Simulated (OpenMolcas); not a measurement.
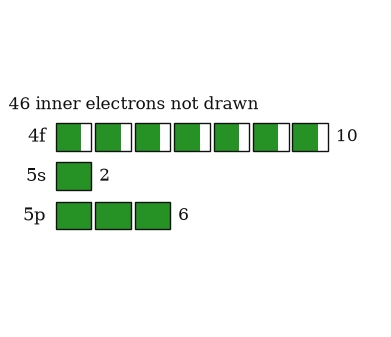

The outer shells of the leading configuration of the lowest level: a box for each of the 2l + 1 orbitals, shaded by the share of the shell that is filled, with the electron count at the right.

Run report: Dy²⁺, multiconfigurational calculation (part 1 of 2)

Dy²⁺, among 12 point charges of −0.5 e at 2.31 Å, cuboctahedron (Oh), whose field is part of the energies. Computed at this level: state-averaged CASSCF, active space 10 electrons in the shell 4f, basis ANO-RCC-VDZP, DKH2 scalar Hamiltonian, spin-orbit coupling by RASSI with atomic mean-field integrals (OpenMolcas).

## Input file
```
&GATEWAY
Coord
1

Dy 0.0 0.0 0.0
Basis=ANO-RCC-VDZP
Group=XYZ
NoMove
AngMom=0.0 0.0 0.0
AMFI
XField
6 Angstrom 0
1.633417 1.633417 0.000000 -0.500000
1.633417 -1.633417 0.000000 -0.500000
0.000000 1.633417 1.633417 -0.500000
0.000000 1.633417 -1.633417 -0.500000
1.633417 0.000000 1.633417 -0.500000
1.633417 0.000000 -1.633417 -0.500000
&SEWARD
&RASSCF
FileOrb=start.orb
Symmetry=1
Spin=5
nActEl=10 0 0
Inactive=15 12
Ras2=0 7
CIRoot=35 35 1
SDav=35
CIMx=300
Iter=120 100
PrWF=0.3
OrbListing=Nothing
MaxOrb=0
>>> COPY $Project.JobIph JOB001
&RASSCF
FileOrb=start.orb
Symmetry=1
Spin=3
nActEl=10 0 0
Inactive=15 12
Ras2=0 7
CIRoot=162 162 1
SDav=210
CIMx=300
Iter=120 100
PrWF=0.3
OrbListing=Nothing
MaxOrb=0
CIOnly
>>> COPY $Project.JobIph JOB002
&RASSCF
FileOrb=start.orb
Symmetry=1
Spin=1
nActEl=10 0 0
Inactive=15 12
Ras2=0 7
CIRoot=162 162 1
SDav=196
CIMx=300
Iter=120 100
PrWF=0.3
OrbListing=Nothing
MaxOrb=0
CIOnly
>>> COPY $Project.JobIph JOB003
&RASSI
NrOfJobIphs=3 32 106 31
1 2 3 4 5 6 7 8 9 10 11 12 13 14 15 16 17 18 19 20 21 22 23 24 25 26 27
28 29 30 31 32
1 2 3 4 5 6 7 8 9 10 11 12 13 14 15 16 17 18 19 20 21 22 23 24 25 26 27
28 29 30 31 32 33 34 35 36 37 38 39 40 41 42 43 44 45 46 47 48 49 50 51
52 53 54 55 56 57 58 59 60 61 62 63 64 65 66 67 68 69 70 71 72 73 74 75
76 77 78 79 80 81 82 83 84 85 86 87 88 89 90 91 92 93 94 95 96 97 98 99
100 101 102 103 104 105 106
1 2 3 4 5 6 7 8 9 10 11 12 13 14 15 16 17 18 19 20 21 22 23 24 25 26 27
28 29 30 31
IphNames
JOB001
JOB002
JOB003
EJob
SpinOrbit
DIPRint=1.0
SOCoupling=1000.0
Subsets=2
Property=9
'ANGMOM' 1 'ANGMOM' 2 'ANGMOM' 3 'MLTPL  1' 1 'MLTPL  1' 2 'MLTPL  1' 3
'AMFI' 1 'AMFI' 2 'AMFI' 3
SOProperty=3
'ANGMOM' 1 'ANGMOM' 2 'ANGMOM' 3
```

The file start.orb holds starting orbitals from an earlier step. A driver script formed the levels outside the program, from RASSI's spin-orbit matrix and the active-space energies, averaged over the components of each term or state.

Hardware: 1 thread of Intel Xeon (Granite Rapids), 64 GiB of memory available, shared host.

Command:
```bash
OMP_NUM_THREADS=1 MOLCAS_MEM=2252 MOLCAS_PROJECT=a pymolcas a.inp > a.log  # once for each step of the input, in one work folder
```

## The program's output (extracts)
```
--- SEWARD ---
Basis set label: DY.ANO-RCC...7S6P4D2F1G.

      Electronic valence basis set:
      ------------------
      Associated Effective Charge  66.000000 au
      Associated Actual Charge     66.000000 au
      Nuclear Model: Point charge

      Shell  nPrim  nBasis  Cartesian Spherical Contaminant
         s      25       7        X
         p      22       6        X
         d      15       4                 X
         f      11       2                 X
         g       4       1                 X
                  Relativistic Douglas-Kroll-Hess integrals:
                    - DKH order of Hamiltonian: 2
                    - DKH order of Properties : 0
                  Atomic mean-field integrals
--- RASSCF ---
Wave function specifications:
      -----------------------------

      Number of closed shell electrons          54
      Number of electrons in active shells      10
      Max number of holes in RAS1 space          0
      Max nr of electrons in RAS3 space          0
      Number of inactive orbitals               27
      Number of active orbitals                  7
      Number of secondary orbitals              34
      Spin quantum number                      2.0
      State symmetry                             1
Orbital specifications:
      -----------------------

      Symmetry species                           1   2
                                                ag  au
      Frozen orbitals                            0   0
      Inactive orbitals                         15  12
      Active orbitals                            0   7
      RAS1 orbitals                              0   0
      RAS2 orbitals                              0   7
      RAS3 orbitals                              0   0
      Secondary orbitals                        21  13
      Deleted orbitals                           0   0
      Number of basis functions                 36  32
      Number of CSFs                            35
      Number of root(s) required                35
      Iter CI   SX   CI       RASSCF       Energy    max ROT     max BLB   max BLB  Level Ln srch  Step   QN
          iter iter root      energy       change     param      element    value   shift minimum  type update
 Nr of preliminary CI iterations:   1
      Total energies have been shifted. Add               -12000.00 au
        1   1    9    0  -148.43189359    0.00E+00  -3.01E-02   16  29 2 -1.11E-01*  0.04   0.00    SX    NO
        2   1    9    0  -148.42726951    4.62E-03* -3.52E-02   18  31 2  1.34E-01*  0.00   0.00    SX    NO
        3   1    9    0  -148.41622293    1.10E-02* -4.37E-02   16  29 2 -1.65E-01*  0.10   0.00    SX    NO
        4   1    9    0  -148.40124258    1.50E-02* -5.25E-02   18  31 2  2.05E-01*  0.00   0.00    SX    NO
        5   1    9    0  -148.38142989    1.98E-02* -3.43E-02   16  29 2 -2.38E-01*  0.16   0.45    SX   YES
        6   1    8    0  -148.44473358   -6.33E-02*  6.14E-03   18  31 2  4.77E-02*  0.00   0.84    QN   YES
        7   1    8    0  -148.44725533   -2.52E-03*  5.52E-04   16  29 2 -4.13E-03*  0.00   0.92    QN   YES
        8   1    7    0  -148.44727692   -2.16E-05* -5.56E-05   12  20 1  1.34E-04*  0.00   1.00    QN   YES
        9   1    6    0  -148.44727696   -3.07E-08*  1.48E-05   12  22 2 -1.10E-05   0.00   1.03    QN   YES
       10   1    4    0  -148.44727696   -6.26E-10   2.44E-06   10  23 1  3.29E-06   0.00   0.86    QN   YES
      Convergence after 10 iterations
       11   1    4    0  -148.44727696   -2.73E-11   2.44E-06   13  21 1 -2.67E-07   0.00   0.86    QN   YES
      Natural orbitals and occupation numbers for root  1
      sym 2:   1.166557   1.827332   1.849197   1.019614   1.770352   1.149116   1.217832
      Natural orbitals and occupation numbers for root  2
      sym 2:   1.040066   1.732140   1.136699   1.272860   1.188865   1.853121   1.776248
      Natural orbitals and occupation numbers for root  3
      sym 2:   1.034455   1.859620   1.773415   1.727315   1.135903   1.195769   1.273522
::    RASSCF root number  1 Total energy: -12148.52239856
::    RASSCF root number  2 Total energy: -12148.52239856
::    RASSCF root number  3 Total energy: -12148.52239856
::    RASSCF root number  4 Total energy: -12148.52214465
::    RASSCF root number  5 Total energy: -12148.52213000
::    RASSCF root number  6 Total energy: -12148.52213000
::    RASSCF root number  7 Total energy: -12148.52213000
::    RASSCF root number  8 Total energy: -12148.52204100
::    RASSCF root number  9 Total energy: -12148.52204100
::    RASSCF root number 10 Total energy: -12148.52174804
::    RASSCF root number 11 Total energy: -12148.52174804
::    RASSCF root number 12 Total energy: -12148.52174804
::    RASSCF root number 13 Total energy: -12148.52149608
::    RASSCF root number 14 Total energy: -12148.44742152
::    RASSCF root number 15 Total energy: -12148.44742152
::    RASSCF root number 16 Total energy: -12148.44742152
::    RASSCF root number 17 Total energy: -12148.44733377
::    RASSCF root number 18 Total energy: -12148.44727801
::    RASSCF root number 19 Total energy: -12148.44711479
::    RASSCF root number 20 Total energy: -12148.44711479
::    RASSCF root number 21 Total energy: -12148.44711479
::    RASSCF root number 22 Total energy: -12148.40518964
::    RASSCF root number 23 Total energy: -12148.40470971
::    RASSCF root number 24 Total energy: -12148.40470971
::    RASSCF root number 25 Total energy: -12148.40470971
::    RASSCF root number 26 Total energy: -12148.40436563
::    RASSCF root number 27 Total energy: -12148.40436563
::    RASSCF root number 28 Total energy: -12148.40430859
::    RASSCF root number 29 Total energy: -12148.40430859
::    RASSCF root number 30 Total energy: -12148.40430859
--- RASSCF ---
Wave function specifications:
      -----------------------------

      Number of closed shell electrons          54
      Number of electrons in active shells      10
      Max number of holes in RAS1 space          0
      Max nr of electrons in RAS3 space          0
      Number of inactive orbitals               27
      Number of active orbitals                  7
      Number of secondary orbitals              34
      Spin quantum number                      1.0
      State symmetry                             1
Orbital specifications:
      -----------------------

      Symmetry species                           1   2
                                                ag  au
      Frozen orbitals                            0   0
      Inactive orbitals                         15  12
      Active orbitals                            0   7
      RAS1 orbitals                              0   0
      RAS2 orbitals                              0   7
      RAS3 orbitals                              0   0
      Secondary orbitals                        21  13
      Deleted orbitals                           0   0
      Number of basis functions                 36  32
      Number of CSFs                           210
      Number of root(s) required               162
      Iter CI   SX   CI       RASSCF       Energy    max ROT     max BLB   max BLB  Level Ln srch  Step   QN
          iter iter root      energy       change     param      element    value   shift minimum  type update
 Nr of preliminary CI iterations:   1
        1   1    0    0-12148.34607447    0.00E+00   0.00E+00   17  30 2 -9.33E-03*  0.00   0.00    SX    NO
      Natural orbitals and occupation numbers for root  1
      sym 2:   1.401212   1.463525   1.444280   1.401212   1.444280   1.401212   1.444280
      Natural orbitals and occupation numbers for root  2
      sym 2:   1.400672   1.467853   1.404936   1.463576   1.410411   1.419679   1.432873
      Natural orbitals and occupation numbers for root  3
      sym 2:   1.406974   1.470422   1.436581   1.408967   1.458553   1.402063   1.416439
::    RASSCF root number  1 Total energy: -12148.43343108
::    RASSCF root number  2 Total energy: -12148.43340964
::    RASSCF root number  3 Total energy: -12148.43340964
::    RASSCF root number  4 Total energy: -12148.43340964
::    RASSCF root number  5 Total energy: -12148.43339819
::    RASSCF root number  6 Total energy: -12148.43339819
::    RASSCF root number  7 Total energy: -12148.43339819
::    RASSCF root number  8 Total energy: -12148.43337550
::    RASSCF root number  9 Total energy: -12148.43337550
::    RASSCF root number 10 Total energy: -12148.43334576
::    RASSCF root number 11 Total energy: -12148.43334576
::    RASSCF root number 12 Total energy: -12148.43334576
::    RASSCF root number 13 Total energy: -12148.43329856
::    RASSCF root number 14 Total energy: -12148.43329856
::    RASSCF root number 15 Total energy: -12148.43329856
::    RASSCF root number 16 Total energy: -12148.40872881
::    RASSCF root number 17 Total energy: -12148.40872881
::    RASSCF root number 18 Total energy: -12148.40872398
::    RASSCF root number 19 Total energy: -12148.40872398
::    RASSCF root number 20 Total energy: -12148.40872398
::    RASSCF root number 21 Total energy: -12148.40854735
::    RASSCF root number 22 Total energy: -12148.40854735
::    RASSCF root number 23 Total energy: -12148.40854735
::    RASSCF root number 24 Total energy: -12148.40846264
::    RASSCF root number 25 Total energy: -12148.40846264
::    RASSCF root number 26 Total energy: -12148.40846264
::    RASSCF root number 27 Total energy: -12148.39933342
::    RASSCF root number 28 Total energy: -12148.39919249
::    RASSCF root number 29 Total energy: -12148.39919249
::    RASSCF root number 30 Total energy: -12148.39919249
--- RASSCF ---
Wave function specifications:
      -----------------------------

      Number of closed shell electrons          54
      Number of electrons in active shells      10
      Max number of holes in RAS1 space          0
      Max nr of electrons in RAS3 space          0
      Number of inactive orbitals               27
      Number of active orbitals                  7
      Number of secondary orbitals              34
      Spin quantum number                      0.0
      State symmetry                             1
Orbital specifications:
      -----------------------

      Symmetry species                           1   2
                                                ag  au
      Frozen orbitals                            0   0
      Inactive orbitals                         15  12
      Active orbitals                            0   7
      RAS1 orbitals                              0   0
      RAS2 orbitals                              0   7
      RAS3 orbitals                              0   0
      Secondary orbitals                        21  13
      Deleted orbitals                           0   0
      Number of basis functions                 36  32
      Number of CSFs                           196
      Number of root(s) required               162
      Iter CI   SX   CI       RASSCF       Energy    max ROT     max BLB   max BLB  Level Ln srch  Step   QN
          iter iter root      energy       change     param      element    value   shift minimum  type update
 Nr of preliminary CI iterations:   1
        1   1    0    0-12148.27092422    0.00E+00   0.00E+00   17  30 2 -1.62E-02*  0.00   0.00    SX    NO
      Natural orbitals and occupation numbers for root  1
      sym 2:   1.247084   1.708543   1.648265   1.668314   1.120493   1.255657   1.351644
      Natural orbitals and occupation numbers for root  2
      sym 2:   1.168348   1.760443   1.463941   1.159789   1.708543   1.295059   1.443878
      Natural orbitals and occupation numbers for root  3
      sym 2:   1.168753   1.701274   1.422421   1.313836   1.168423   1.804087   1.421207
::    RASSCF root number  1 Total energy: -12148.37936720
::    RASSCF root number  2 Total energy: -12148.37936720
::    RASSCF root number  3 Total energy: -12148.37935126
::    RASSCF root number  4 Total energy: -12148.37935126
::    RASSCF root number  5 Total energy: -12148.37935126
::    RASSCF root number  6 Total energy: -12148.37913422
::    RASSCF root number  7 Total energy: -12148.37913422
::    RASSCF root number  8 Total energy: -12148.37913422
::    RASSCF root number  9 Total energy: -12148.37911986
::    RASSCF root number 10 Total energy: -12148.37903880
::    RASSCF root number 11 Total energy: -12148.37903880
::    RASSCF root number 12 Total energy: -12148.37903880
::    RASSCF root number 13 Total energy: -12148.37897641
::    RASSCF root number 14 Total energy: -12148.37897641
::    RASSCF root number 15 Total energy: -12148.37884418
::    RASSCF root number 16 Total energy: -12148.37884418
::    RASSCF root number 17 Total energy: -12148.37884418
::    RASSCF root number 18 Total energy: -12148.36307344
::    RASSCF root number 19 Total energy: -12148.36307344
::    RASSCF root number 20 Total energy: -12148.36277677
::    RASSCF root number 21 Total energy: -12148.36277677
::    RASSCF root number 22 Total energy: -12148.36277677
::    RASSCF root number 23 Total energy: -12148.35067430
::    RASSCF root number 24 Total energy: -12148.35067430
::    RASSCF root number 25 Total energy: -12148.35067430
::    RASSCF root number 26 Total energy: -12148.35048857
::    RASSCF root number 27 Total energy: -12148.35048857
::    RASSCF root number 28 Total energy: -12148.35029562
::    RASSCF root number 29 Total energy: -12148.35029562
::    RASSCF root number 30 Total energy: -12148.35029562
```

(Continued in part 2.) Outcome of the run: converged.

Run time: the OpenMolcas run behind this took 50 s on one thread of Intel Xeon 6975P-C (Granite Rapids). The machine was shared with other jobs, which can slow a run.
